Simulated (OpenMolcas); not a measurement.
**Energy and gradient calculation, with input and output: B2H2Cl2 (charge −1) (part 1 of 3)**

B2H2Cl2, charge −1, multiplicity 2, computed with M06-2X/6-31G, UKS (OpenMolcas 26.06).

The geometry comes from this level: GFN2-xTB.

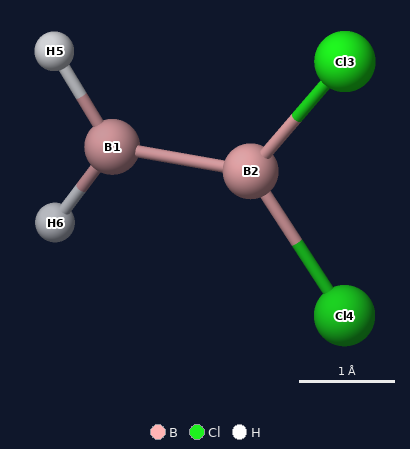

Fig. 1: The input geometry (ball-and-stick view, seen at a tilt; atoms are numbered from 1 in the order of the input). Bond lengths as drawn: B–B 1.57 Å, B–Cl 1.83 to 1.84 Å and B–H 1.20 Å.

## Input
```
&GATEWAY
  BasLib=$CurrDir
  Coord=mol.xyz
  Basis=6-31G
  Group=NoSym

&SEWARD
  GridInput
  Grid=UltraFine
  End of Grid

&SCF
  UHF
  Charge=-1
  Spin=2
  KSDFT=M062X
  Thresholds=1e-10 1e-07 1e-07 1e-05
  PrOrbitals=0

&ALASKA
```

## File mol.xyz
```
6

B     -0.760010     0.487400     0.201300
B      0.534770    -0.338020    -0.137360
Cl     1.977310    -0.573740     0.964820
Cl     0.846670    -1.234480    -1.708930
H     -0.923510     1.055100     1.240770
H     -1.675230     0.603740    -0.560600
```

Run on 1 thread of Arm Neoverse V2, 24 GiB of memory available, shared host.

Command:
```bash
export MOLCAS_MEM=1860
pymolcas job.inp > job.log
```

## The program's output
```
--- Start Module: gateway ---

                                              &GATEWAY

                       available to each process: 1.9 GB of memory, 1 thread

 Basis Set     1 Label: B.6-31G
 Basis set is read from library:.
 basistype.tbl is not found

 Basis Set     2 Label: CL.6-31G
 Basis set is read from library:.
 basistype.tbl is not found

 Basis Set     3 Label: H.6-31G
 Basis set is read from library:.
 basistype.tbl is not found

++    Symmetry information:
      ---------------------

                    Character Table for C1

                             E
                    a        1  x, y, xy, Rz, z, xz, Ry, yz, Rx, I
--

++    Basis set information:
      ----------------------

      Basis set label: B.6-31G.........

      Electronic valence basis set:
      ------------------
      Associated Effective Charge   5.000000 au
      Associated Actual Charge      5.000000 au
      Nuclear Model: Point charge

      Shell  nPrim  nBasis  Cartesian Spherical Contaminant
         s      10       3        X
         p       4       2        X

      Basis set label: CL.6-31G.........

      Electronic valence basis set:
      ------------------
      Associated Effective Charge  17.000000 au
      Associated Actual Charge     17.000000 au
      Nuclear Model: Point charge

      Shell  nPrim  nBasis  Cartesian Spherical Contaminant
         s      16       4        X
         p      10       3        X

      Basis set label: H.6-31G.........

      Electronic valence basis set:
      ------------------
      Associated Effective Charge   1.000000 au
      Associated Actual Charge      1.000000 au
      Nuclear Model: Point charge

      Shell  nPrim  nBasis  Cartesian Spherical Contaminant
         s       4       2        X
--

++    Molecular structure info:
      -------------------------

                    ************************************************
                    **** Cartesian Coordinates / bohr, angstrom ****
                    ************************************************

     Center  Label                x              y              z                     x              y              z
        1      B1              -1.436211       0.921053       0.380402             -0.760010       0.487400       0.201300
        2      B2               1.010569      -0.638765      -0.259573              0.534770      -0.338020      -0.137360
        3      CL3              3.736574      -1.084211       1.823246              1.977310      -0.573740       0.964820
        4      CL4              1.599974      -2.332829      -3.229410              0.846670      -1.234480      -1.708930
        5      H5              -1.745181       1.993850       2.344715             -0.923510       1.055100       1.240770
        6      H6              -3.165726       1.140903      -1.059380             -1.675230       0.603740      -0.560600

                    ***************************************
                    *    InterNuclear Distances / bohr    *
                    ***************************************

               1 B1            2 B2            3 CL3           4 CL4           5 H5            6 H6
    1 B1       0.000000
    2 B2       2.971419        0.000000
    3 CL3      5.732415        3.459431        0.000000
    4 CL4      5.730349        3.469464        5.626138        0.000000
    5 H5       2.259399        4.615966        6.308410        7.809039        0.000000
    6 H6       2.261090        4.609593        7.804000        6.283927        3.785939        0.000000

                    *******************************************
                    *    InterNuclear Distances / angstrom    *
                    *******************************************

               1 B1            2 B2            3 CL3           4 CL4           5 H5            6 H6
    1 B1       0.000000
    2 B2       1.572407        0.000000
    3 CL3      3.033464        1.830652        0.000000
    4 CL4      3.032370        1.835961        2.977224        0.000000
    5 H5       1.195623        2.442664        3.338267        4.132365        0.000000
    6 H6       1.196518        2.439292        4.129699        3.325311        2.003433        0.000000

                    **************************************
                    *    Valence Bond Angles / degree    *
                    **************************************
                          Atom centers                 Phi
                      2 B2       1 B1       5 H5       123.31
                      2 B2       1 B1       6 H6       122.94
                      5 H5       1 B1       6 H6       113.76
--

            Nuclear Potential Energy            155.12389754 au

--- Stop Module: gateway /rc=_RC_ALL_IS_WELL_ ---

--- Start Module: seward ---

                                              &SEWARD

                       available to each process: 1.9 GB of memory, 1 thread

               SEWARD will generate:
                  Multipole Moment integrals up to order  2
                  Kinetic Energy integrals
                  Nuclear Attraction integrals (point charge)
                  One-Electron Hamiltonian integrals
                  Velocity integrals
                  Orbital angular momentum around (  1.8833  -1.2049  -0.4953 )
                  Velocity quadrupole around (  1.8833  -1.2049  -0.4953 )
                  Two-Electron Repulsion integrals

                   Integrals are discarded if absolute value <: 1.00E-14
                   Integral cutoff threshold is set to       <: 1.00E-16

            Nuclear Potential Energy            155.12389754 au

      Basis set specifications :
      Symmetry species         a
      Basis functions           48

--- Stop Module: seward /rc=_RC_ALL_IS_WELL_ ---

--- Start Module: scf ---

                                                &SCF

                       available to each process: 1.9 GB of memory, 1 thread

++    Input section:
      --------------

      Header of the integral files:

      Cartesian coordinates in angstrom:
      -----------------------------------------------------
      No.  Label        X            Y            Z
      -----------------------------------------------------
       1   B1        -0.76001000   0.48740000   0.20130000
       2   B2         0.53477000  -0.33802000  -0.13736000
       3   CL3        1.97731000  -0.57374000   0.96482000
       4   CL4        0.84667000  -1.23448000  -1.70893000
       5   H5        -0.92351000   1.05510000   1.24077000
       6   H6        -1.67523000   0.60374000  -0.56060000
      -----------------------------------------------------
      Nuclear repulsion energy =  155.12389754
--

++    Orbital specifications:
      -----------------------

      Symmetry species               1
                                     a
      Frozen orbitals                0
      Start temperature = 0.500
      End temperature   = 0.010
      Temperature Factor= 0.460
      Deleted orbitals               0
      Total number of orbitals      48
      Number of basis functions     48
--

      Molecular charge                          -1.000

      Numerical integration parameters
      --------------------------------
      Radial quadrature type:                         MHL
      Size of radial grid:                            99
      Lebedev angular grid:                           41
      Angular grid pruned with the crowding factor:  1.00E+10
                                 and fading factor:  1.00E+01
      Screening threshold for integral computation:   1.00E-11
      Radial quadrature accuracy:                     1.00E-25
      Maximum batch size:                             128
      AO values are stored on disk
      The same grid will be used for all iterations.

      DFT functional specifications
      -----------------------------
      Using Libxc version: 6.2.2
      Please cite the following reference:
      S. Lehtola, C. Steigemann, M. J.T. Oliveira, and M. A.L. Marques.,  SoftwareX 7, 1–5 (2018) doi:10.1016/j.softx.2017.11.002

      * Minnesota M06-2X hybrid exchange functional
        - Y. Zhao and D. G. Truhlar.,  Theor. Chem. Acc. 120, 215 (2008) doi:10.1007/s00214-007-0310-x
      * Minnesota M06-2X correlation functional
        - Y. Zhao and D. G. Truhlar.,  Theor. Chem. Acc. 120, 215 (2008) doi:10.1007/s00214-007-0310-x

++    Optimization specifications:
      ----------------------------

      SCF Algorithm: Conventional USCF
      D(i)-D(i-1) density differences are used
      Number of density matrices in core                 5
      Maximum number of NDDO SCF iterations            400
      Maximum number of HF SCF iterations              400
      Threshold for SCF energy change             1.00E-10
      Threshold for density matrix                1.00E-07
      Threshold for Fock matrix                   1.00E-07
      Threshold for linear dependence             1.00E-09
      Threshold at which DIIS is turned on        1.50E-01
      Maximum depth in the DIIS procedure                5
      Maximum depth in the BFGS Hessian update          30
      Threshold at which QNR/C2DIIS is turned on  7.50E-02
      Threshold for Norm(delta) (QNR/C2DIIS)      1.00E-05
      All orbitals punched on: UHFORB
--

      Input vectors read from INPORB
      Orbital file label: *Guess orbitals

++ Convergence information
                               UHF M062X      iterations: Energy and convergence statistics

Iter     Tot. M062X      One-elec.       Two-elec.     Energy      Max Dij or  Max Fij      DNorm      TNorm      AccCon     Time
         Energy          Energy          Energy        Change      Delta Norm                                                in Sec.
   1  -965.543070259 -1674.724208480   554.057240679   0.00E+00    4.10E-01*   3.94E-01*    1.19E+01   1.60E+02   None         1.
   2  -963.282669581 -1698.213140283   579.806573161   2.26E+00*   9.46E-02*   2.85E-01*    3.60E+01   1.62E+02   EDIIS        1.
   3  -970.410405183 -1684.998034767   559.463732043  -7.13E+00*   2.50E-01*   6.82E-02*    1.09E+01   1.60E+02   EDIIS        1.
   4  -971.071001752 -1689.753724851   563.558825558  -6.61E-01*   4.56E-01*   8.16E-02*    6.60E+00   1.61E+02   EDIIS        1.
   5  -971.207651919 -1686.292166989   559.960617529  -1.37E-01*   4.31E-01*   8.87E-02*    1.79E+00   1.60E+02   EDIIS        1.
   6  -971.223149933 -1688.672889975   562.325842501  -1.55E-02*   4.37E-02*   4.65E-02*    1.37E+00   1.61E+02   EDIIS        1.
   7  -971.251332552 -1687.799541789   561.424311696  -2.82E-02*   4.93E-02*   1.32E-02*    2.43E-01   1.60E+02   EDIIS        1.
   8  -971.251594426 -1687.776900487   561.401408520  -2.62E-04*   7.65E-03*   7.00E-03*    2.01E-01   1.60E+02   EDIIS        1.

       Fermi aufbau procedure completed!
      nOcc(alpha)=   24
      nOcc(beta) =   23

   9  -971.252253264 -1687.803249908   561.427099103  -6.59E-04*   1.87E-03*   6.36E-04*    2.41E-02   1.60E+02   c2DIIS       1.
  10  -971.252262746 -1687.793567822   561.417407534  -9.48E-06*   1.87E-03*   2.06E-04*    6.06E-03   1.60E+02   QNRc2DIIS    1.
  11  -971.252263216 -1687.799938751   561.423777994  -4.70E-07*   1.16E-03*   8.13E-05*    2.63E-03   1.60E+02   QNRc2DIIS    1.
  12  -971.252263372 -1687.797647754   561.421486841  -1.56E-07*   7.15E-05*   9.51E-06*    2.04E-03   1.60E+02   QNRc2DIIS    1.
  13  -971.252263373 -1687.797673160   561.421512246  -8.25E-10*   4.77E-05*   5.18E-06*    1.90E-04   1.60E+02   QNRc2DIIS    1.
  14  -971.252263373 -1687.797679497   561.421518583  -2.91E-10*   8.35E-06    8.06E-07*    8.99E-05   1.60E+02   QNRc2DIIS    1.
  15  -971.252263373 -1687.797677658   561.421516744  -1.21E-11    4.04E-06    2.70E-07*    1.75E-05   1.60E+02   QNRc2DIIS    1.
  16  -971.252263373 -1687.797688513   561.421527599  -9.09E-13    5.80E-07    5.67E-08     7.35E-06   1.60E+02   QNRc2DIIS    1.

       Convergence after  16 Iterations
--

 *****************************************************************************************************************************
 *                                             SCF/KS-DFT Program, Final results                                             *
 *                                                       Final Results                                                       *
 *****************************************************************************************************************************

::    Total KS-DFT energy                            -971.2522633729
      One-electron energy                           -1687.7976885130
      Two-electron energy                             561.4215275985
      Nuclear repulsion energy                        155.1238975415
      Kinetic energy (interpolated)                   970.1985455313
      Virial theorem                                    1.0010860847
      Total spin, S(S+1)                                0.7523384702
      Total spin, S                                     0.5011685524
      Max non-diagonal density matrix element           0.0000001315
      Max non-diagonal Fock matrix element              0.0000000070

      No orbitals printed
      No orbitals printed

++    Molecular charges:
      ------------------

      Mulliken charges per centre
      ---------------------------

                            B1                      B2                      CL3                     CL4                     H5                      H6
                     alpha        beta       alpha        beta       alpha        beta       alpha        beta       alpha        beta       alpha        beta
      Total        2.8013      2.2259      2.8162      2.3078      8.6418      8.6421      8.6435      8.6441      0.5486      0.5899      0.5487      0.5901
      Total              5.0272                  5.1239                 17.2839                 17.2877                  1.1385                  1.1388

      Charge           -0.0272                 -0.1239                 -0.2839                 -0.2877                 -0.1385                 -0.1388

      Total electronic charge=   47.000000

      Total            charge=   -1.000000
--

++    Molecular orbitals:
      -------------------

      Title: Natural orbitals

      Molecular orbitals for symmetry species 1: a

          Orbital            1         2         3         4         5         6         7         8         9        10
          Energy         -102.4441 -102.4433   -9.6112   -9.6103   -7.3303   -7.3292   -7.3258   -7.3257   -7.3263   -7.3254
          Occ. No.          2.0000    2.0000    2.0000    2.0000    2.0000    2.0000    2.0000    2.0000    2.0000    2.0000
```

Run time: the OpenMolcas run behind this (6 atoms in its input) needed 21 s of wall time on one thread of Arm Neoverse V2. The machine was shared with other jobs.
